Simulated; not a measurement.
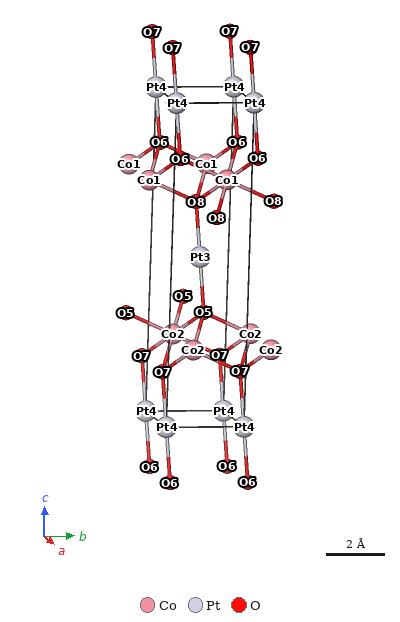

*The input geometry (ball-and-stick view of the cell of the calculation, seen slightly off an axis; bonded neighbours outside the cell are drawn too; atoms are numbered from 1 in the order of the input). An atom can appear more than once, as a periodic image.*

Near neighbours in the periodic cell (some may lie outside the picture): Co has 6 O at 1.89 Å; Pt has 2 O at 1.99 Å; O has 3 Co at 1.89 Å and 1 Pt at 1.99 Å.

Run report: CoPtO$_{2}$, single-point calculation

CoPtO$_{2}$ (R-3m, 8 atoms in the cell), computed with DFT PBEsol, scalar-relativistic, plane waves, PAW, no spin polarisation.

The structure derives from a Materials Project entry. It belongs to a series of runs on one base structure; here: the relaxed cell repeated 2 times. Figures and captions count atoms from 1; the log counts them from 0 in places.

## Input
```yaml
crystal:
  lattice:
    - [1.4050915613, -2.4336899734, 0.0]
    - [2.8101831225, 0.0, 0.0]
    - [1.4050915613, -0.8112299911, 11.797746338]
  atoms:
    - { symbol: Co, position: [0.75, 0.75, 0.75] }
    - { symbol: Co, position: [0.25, 0.25, 0.25] }
    - { symbol: Pt, position: [0.5, 0.5, 0.5] }
    - { symbol: Pt, position: [0.0, 0.0, 0.0] }
    - { symbol: O, position: [0.5561183646, 0.5561183646, 0.3316449061] }
    - { symbol: O, position: [0.0561183646, 0.0561183646, 0.8316449061] }
    - { symbol: O, position: [0.9438816354, 0.9438816354, 0.1683550939] }
    - { symbol: O, position: [0.4438816354, 0.4438816354, 0.6683550939] }
basis:
  ecutwfc: 420
kpoints:
  mp_grid: { grid: [18, 18, 20] }
hamiltonian:
  xc: pbesol
scf:
  occupations: { method: gaussian, width: 0.15 }
output:
  forces: true
  stress: true
  eigenvalues: true
```

Hardware: 2 threads of Intel Xeon (Granite Rapids), 32 GiB of memory available, shared host.

Run as:
```bash
dft run input.yaml --threads 2 --pin off --max-ram 5120MiB --backend cpu --events-out ev --progress --plain --runs-dir out
```

## What the program printed
```
Warning: crystal.symmetry: narrowed to the stabiliser of the k-point mesh — unitary ops 24 → 8; excluded 16 operations that carry a point of the 18×18×20 mesh (shift [0, 0, 0]) off the mesh (the run samples exactly the mesh kpoints.mp_grid names, as under crystal.symmetry.detect: false, and its converged state has the mesh's symmetry, not the crystal's; ε∞, the Born charges and the force constants of a linear response (`dielectric:` by the response, `phonons.method: dfpt`) are averaged over those of the crystal's operations that the state keeps within a tolerance, where `mesh_tensors`, `unaveraged_element` or `gamma_mean_max_change_ev_ang2` stands beside them; a row that `dielectric.field_direction` solves alone is averaged likewise, with nothing beside; a Γ-centred mesh of equal divisions is mapped onto itself by every operation and keeps the whole group, as does a half-shifted one under kpoints.further_shifts: images)
Engine: dft, x86_64-unknown-linux-gnu
Pseudopotentials: kind: paw
Pseudopotential: Co, paw, valence charge 17, recommended cutoff 420 eV (normal), Co.paw
Pseudopotential: Pt, paw, valence charge 18, recommended cutoff 420 eV (normal), Pt.paw
Pseudopotential: O, paw, valence charge 6, recommended cutoff 420 eV (normal), O.paw
Functional definition: PBEsol
  exchange = pbesol_x
  correlation = pbesol_c
Crystal: 8 atoms, lattice volume = 80.686 Å³
Basis set: ecut = 420 eV, 1587 PW (Γ), exchange–correlation on 40×40×160 points (8 copies of the dense FFT grid, shifted against one another)
Bands: 57, of which v1, the nominal top of the filled ones, is band 47 counted from 1 (46 counted from 0)
Symmetry: 8 space group operations
k-points: 1721 of 6480
Non-local potential: Co, projectors of the file, l = 0: 3, l = 1: 2, l = 2: 3, l = 3: 1
Non-local potential: Pt, projectors of the file, l = 0: 3, l = 1: 2, l = 2: 2, l = 3: 1
Non-local potential: O, projectors of the file, l = 0: 2, l = 1: 2, l = 2: 1
PAW form: soft (Blöchl's): semilocal exchange-correlation on the pseudo side does not see the compensation charge
PAW frozen core: Co, regenerated for the run's functional, and the local potential with it (the file was generated under x = pbe(κ = 0.804, μ = 0.2195149727645171), c = pbe(β = 0.06672455060314922))
PAW frozen core: Pt, regenerated for the run's functional, and the local potential with it (the file was generated under x = pbe(κ = 0.804, μ = 0.2195149727645171), c = pbe(β = 0.06672455060314922))
PAW frozen core: O, regenerated for the run's functional, and the local potential with it (the file was generated under x = pbe(κ = 0.804, μ = 0.2195149727645171), c = pbe(β = 0.06672455060314922))
PAW one-centre angular grid: Co, 590 points (default); XC on 64 Gauss nodes
PAW one-centre angular grid: Pt, 590 points (default); XC on 64 Gauss nodes
PAW one-centre angular grid: O, 110 points (default); XC on 64 Gauss nodes
Initial density: superposition of atomic densities (neutral atoms: chi_scale 0, normalization atom), corrected by the library's trained network
Initial wavefunctions: pseudopotential atomic-orbital guess
Functional: x = pbesol(κ = 0.804, μ = 0.12345679012345678), c = pbesol(β = 0.046)
SCF iter   1: F=—  HF=-37194.097210 eV  |F-HF|=—  |Δ(HF+E_count)|=         —  Δρ=1.88e-2  dr2=1.92e-1  ethr=1.77e-3  ⟨swp⟩=5.6  Hψ=350893  notcnv=0  defer=81
preconditioner: auto → Kerker (q_TF=auto, 2.799 Å⁻¹)  [metal: Δε(μ)=0.121 eV  Ē_g=10.271 eV  σ=0.150 eV  W_gap=0.43  n_scr=34 (ndim 8)  ℏωp=32.6 eV  f_vac=0.003  D(μ)=1.01/eV (n_scr^D=4)]
SCF iter   2: F=—  HF=-37194.049920 eV  |F-HF|=—  |Δ(HF+E_count)|=   4.73e-2  Δρ=8.17e-3  dr2=4.39e-2  ethr=2.05e-4  ⟨swp⟩=2.5  Hψ=162618  notcnv=0  defer=101
SCF iter   3: F=—  HF=-37194.040237 eV  |F-HF|=—  |Δ(HF+E_count)|=   9.68e-3  Δρ=1.56e-3  dr2=1.78e-3  ethr=4.67e-5  ⟨swp⟩=2.0  Hψ=122906  notcnv=0  defer=101
SCF iter   4: F=—  HF=-37194.040055 eV  |F-HF|=—  |Δ(HF+E_count)|=   1.82e-4  Δρ=5.60e-4  dr2=2.08e-4  ethr=1.89e-6  ⟨swp⟩=2.4  Hψ=151821  notcnv=0  defer=101
SCF iter   5: F=—  HF=-37194.040037 eV  |F-HF|=—  |Δ(HF+E_count)|=   1.79e-5  Δρ=1.02e-4  dr2=1.79e-5  ethr=2.21e-7  ⟨swp⟩=2.3  Hψ=131724  notcnv=0  defer=101
SCF iter   6: F=—  HF=-37194.039917 eV  |F-HF|=—  |Δ(HF+E_count)|=   1.20e-4  Δρ=4.27e-5  dr2=4.14e-6  ethr=1.91e-8  ⟨swp⟩=2.1  Hψ=122114  notcnv=0  defer=101
SCF iter   7: F=—  HF=-37194.039917 eV  |F-HF|=—  |Δ(HF+E_count)|=   4.13e-7  Δρ=2.09e-5  dr2=5.78e-7  ethr=4.40e-9  ⟨swp⟩=1.0  Hψ=93124  notcnv=0  defer=101
SCF iter   8: F=-37194.039916 eV  HF=-37194.039916 eV  |F-HF|=4.25e-8  |Δ(HF+E_count)|=   1.10e-7  Δρ=7.98e-6  dr2=6.56e-8  ethr=1.06e-10  ⟨swp⟩=9.2  Hψ=387004  notcnv=0
SCF 1 converged in 8 iterations: F = -37194.039916 eV  dr2 = 6.56e-8
  greatest PAW one-centre occupation: 1.001 electrons in one spin orbital (limit 2), on the Co atom at site 1 (counted from 0), in its partial waves of l = 1
```

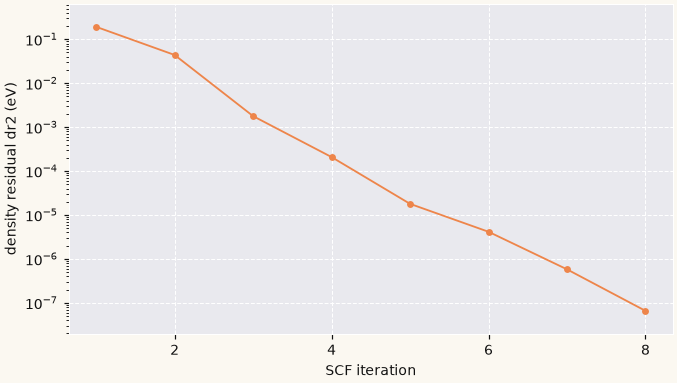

*Convergence of the self-consistent field: density residual dr2 against the SCF iteration.*

The residual falls at every step.

```
SCF converged after 8 iterations
Free energy (F): -37194.039916 eV
Harris-Foulkes:  -37194.039916 eV  (|F-HF|=4.25e-8)
Internal energy: -37194.027229 eV  (E = F + TS)
E sigma→0 (E₀):  -37194.033573 eV
Entropy (-TS):   -0.012687 eV (-1.586 meV/atom)
Fermi energy:    16.828132 eV
--- Per-component energies (eV) ---
  E_band       = -927.223651
  E_kinetic    = 2877.223779
  E_local      = -11274.731531  (includes V_loc(G=0)·N_el)
  E_nonlocal   = 1514.869739
  E_hartree    = 4514.696894
  E_xc         = -1124.204224
  E_vxc        = -1383.656337  (∫ρ·V_xc dr)
  E_paw        = -22203.257931  (= ΣΔE_a)
  E_vpaw       = -1690.331902  (= ΣTr[D̂ρ^β])
  E_aug_tail   = 0.009796  (compensation charges beyond the density's cutoff)
  E_ewald      = -11499.725705
  E_core_change = 1.091952  (= ΣΔE_core)
  E_smearing   = -0.012687  (= −TS)
  E_closure    = 0.000000  (closes the sum)
  Σ components = -37194.039916   (vs F -37194.039916, Δ=0.00e0)
--- Forces (eV/Å), atoms counted from 1 ---
  atom   1  Co    -0.00000000     0.00000000    -0.00000000
  atom   2  Co    -0.00000000     0.00000000    -0.00000000
  atom   3  Pt     0.00000000    -0.00000000    -0.00000000
  atom   4  Pt    -0.00000000     0.00000000    -0.00000000
  atom   5  O     -0.00000007     0.00000004    -0.00116160
  atom   6  O     -0.00000007     0.00000004    -0.00116160
  atom   7  O      0.00000007    -0.00000004     0.00116160
  atom   8  O      0.00000007    -0.00000004     0.00116160
  max |Σ_I F_I| component: 8.33e-17 eV/Å
--- Stress (GPa, compression-positive) ---
        0.006569       0.000004       0.000017
        0.000004       0.006574      -0.000010
        0.000017      -0.000010       0.056589
  P = ⅓ Tr σ = 0.0232 GPa (0.232 kbar)
--- Band table (eV; the first three rows and the last of 1721) ---
  k-point 0: bands = ["-81.9570", "-81.9570", "-78.5800", "-78.5800", "-42.0026", "-42.0026", "-42.0026", "-42.0026", "-41.9763", "-41.9762", "-36.5452", "-36.5450", "-35.7858", "-35.7858", "-35.7858", "-35.7858", "-4.9659", "-4.7045", "-3.3481", "-2.9247", "6.8659", "8.5514", "9.2896", "9.5792", "10.0250", "10.0823", "10.0823", "10.2243", "10.2243", "12.1111", "12.7080", "12.7080", "13.4082", "13.4082", "13.5806", "13.5806", "13.5901", "13.5901", "14.8941", "14.8941", "14.9751", "14.9751", "15.1990", "15.1990", "15.3413", "16.0113", "16.1045", "16.1045", "18.2887", "18.2887", "18.7505", "18.7505", "19.6874", "20.9064", "21.2284", "22.1908", "25.3561"]
  k-point 1: bands = ["-81.9570", "-81.9570", "-78.5800", "-78.5800", "-42.0026", "-42.0026", "-42.0026", "-42.0026", "-41.9763", "-41.9762", "-36.5452", "-36.5450", "-35.7858", "-35.7858", "-35.7858", "-35.7858", "-4.9646", "-4.7066", "-3.3451", "-2.9270", "6.8722", "8.5217", "9.3085", "9.5791", "10.0388", "10.0831", "10.0831", "10.2233", "10.2233", "12.0986", "12.7115", "12.7115", "13.4022", "13.4022", "13.5807", "13.5807", "13.5900", "13.5900", "14.8969", "14.8969", "14.9751", "14.9751", "15.2036", "15.2036", "15.3481", "16.0089", "16.0985", "16.0985", "18.2923", "18.2923", "18.7482", "18.7482", "19.6898", "20.8615", "21.2734", "22.1916", "25.3542"]
  k-point 2: bands = ["-81.9570", "-81.9570", "-78.5800", "-78.5800", "-42.0026", "-42.0026", "-42.0026", "-42.0026", "-41.9763", "-41.9762", "-36.5452", "-36.5450", "-35.7858", "-35.7858", "-35.7858", "-35.7858", "-4.9606", "-4.7126", "-3.3362", "-2.9340", "6.8910", "8.4430", "9.3543", "9.5789", "10.0808", "10.0854", "10.0854", "10.2204", "10.2204", "12.0614", "12.7219", "12.7219", "13.3846", "13.3846", "13.5809", "13.5809", "13.5898", "13.5898", "14.9046", "14.9046", "14.9751", "14.9751", "15.2175", "15.2175", "15.3678", "16.0016", "16.0809", "16.0809", "18.3031", "18.3031", "18.7413", "18.7413", "19.6971", "20.7659", "21.3696", "22.1938", "25.3490"]
  k-point 1720: bands = ["-81.9393", "-81.9393", "-78.5717", "-78.5717", "-42.0879", "-42.0879", "-42.0227", "-42.0227", "-41.9627", "-41.9627", "-36.5079", "-36.5079", "-36.0910", "-36.0910", "-35.8621", "-35.8621", "-3.3332", "-3.3332", "-3.0164", "-3.0164", "7.8027", "7.8027", "8.5665", "8.5665", "9.9825", "9.9825", "10.5605", "10.5605", "10.8657", "10.8657", "11.0593", "11.0593", "11.7067", "11.7067", "13.7188", "13.7188", "14.9509", "14.9509", "15.0630", "15.0630", "15.6463", "15.6463", "15.8711", "15.8711", "16.8854", "16.8854", "17.3065", "17.3065", "18.4077", "18.4077", "18.7656", "18.7656", "19.2699", "19.2699", "24.2770", "24.2770", "26.2527"]
```

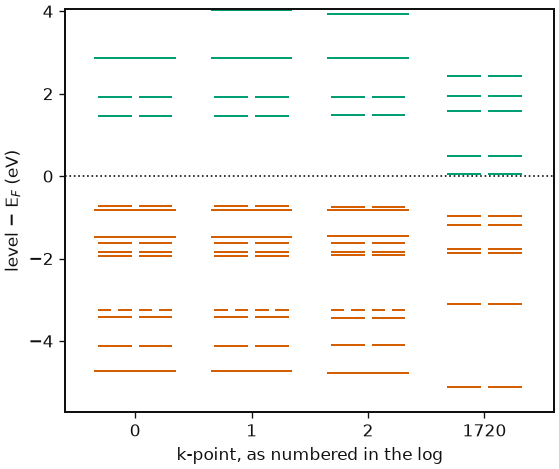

*Kohn–Sham levels near the Fermi level (dotted) at the few k-points that the log prints; levels within 0.02 eV of each other stand side by side.*

The system is metallic on the full mesh.

## Key numbers

| quantity | value |
| --- | --- |
| outcome | converged |
| space group (tolerance 0.01 Å) | R-3m (166) |
| electrons treated | 94 |
| free energy | −37194.0399 eV |
| Fermi energy | 16.828 eV |
| gap on the k-point mesh | none (metallic) |
| pressure | 0.02 GPa |
| largest force (length of the vector) | 0.001 eV/Å |
| wall time | 95 s (CPU time 3.1 min) |
| peak memory | 4.5 GiB |

## Notes

The program warns: the k-point mesh lowers the symmetry that the run can use. The run has no spin polarisation, so a magnetic state may lie lower. Spin–orbit coupling is left out, which matters for Pt.
